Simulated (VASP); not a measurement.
SiC, space group P6_3mc: electronic bands.

Computed with VASP 6.6.1: PBE; plane waves and PAW (Si_GW, C_GW). Settings: PAW datasets (Si_GW, C_GW), PAW release PBE 64, 3×3×2 k-mesh, ENCUT 440 eV, ISMEAR 0, SIGMA 0.01 eV.

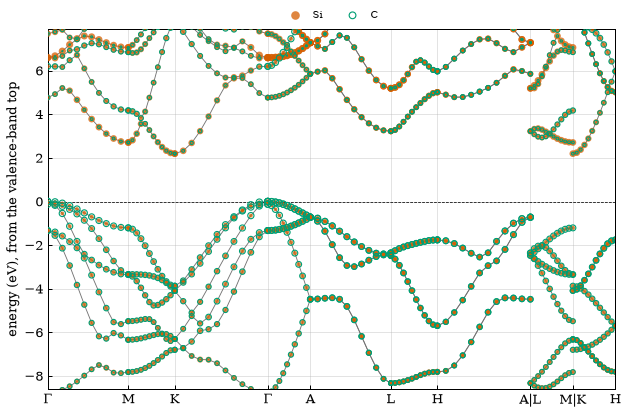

Electronic bands along the path; dots are coloured as in the legend, and their area grows with the weight.

Read off the main features.

The 16 valence electrons fill 8 bands exactly, which allows a gap. On this path the gap is indirect, 2.19 eV, with the valence top at Γ and the conduction bottom at K. The least direct gap is 3.92 eV.

The highest empty bands on the path are converged less tightly, to about 0.1 eV. The electronic bands at the labelled points (eV, zero at the valence-band top; v1 is the highest filled band, c1 the lowest empty one):

```
    point     v4     v3     v2     v1    c1    c2    c3    c4
        Γ  -1.33  -0.12   0.00   0.00  4.76  6.20  6.60  6.60
        M  -5.49  -3.36  -3.34  -1.21  2.71  4.17  6.85  7.06
        K  -6.30  -4.09  -4.09  -3.87  2.19  8.15  8.81  8.81
        Γ  -1.33  -0.12   0.00   0.00  4.76  6.20  6.60  6.60
        A  -0.72  -0.72  -0.72  -0.72  5.85  5.85  7.28  7.28
        L  -2.47  -2.47  -2.36  -2.36  3.22  3.22  5.19  5.19
        H  -5.70  -5.70  -1.76  -1.76  5.01  5.01  5.97  5.97
        A  -0.72  -0.72  -0.72  -0.72  5.85  5.85  7.28  7.28
jump to L  -2.47  -2.47  -2.36  -2.36  3.22  3.22  5.19  5.19
        M  -5.49  -3.36  -3.34  -1.21  2.71  4.17  6.85  7.06
jump to K  -6.30  -4.09  -4.09  -3.87  2.19  8.15  8.81  8.81
        H  -5.70  -5.70  -1.76  -1.76  5.01  5.01  5.97  5.97
```

Run time: 4.8 s on 8 MPI ranks of Intel Xeon Platinum 8375C at 2.90GHz (Ice Lake), shared host (VASP, SCF and bands, PBE, SiC, 4 atoms, k-mesh 3×3×2, cutoff 440 eV).

[Lines on the potential files, build, host, timing and source positions are cut from VASP's logs without a mark.]

[Logs are printed without paths, hosts, clocks, repeated set-up lines and the standing remarks that a program may print on its own settings, such as how far it seeks lower states.]

[Hosts, paths, dates, database ids (printed as entryN), source tags and the programs' standing remarks are cut or masked in the printed files.]

[Pressures printed for these runs are not shown converged in the cutoff: they can be off by several GPa and have the wrong sign.]

[In band tables of VASP the shares of atoms and orbitals are scaled to a sum of 1 inside the atoms' spheres.]
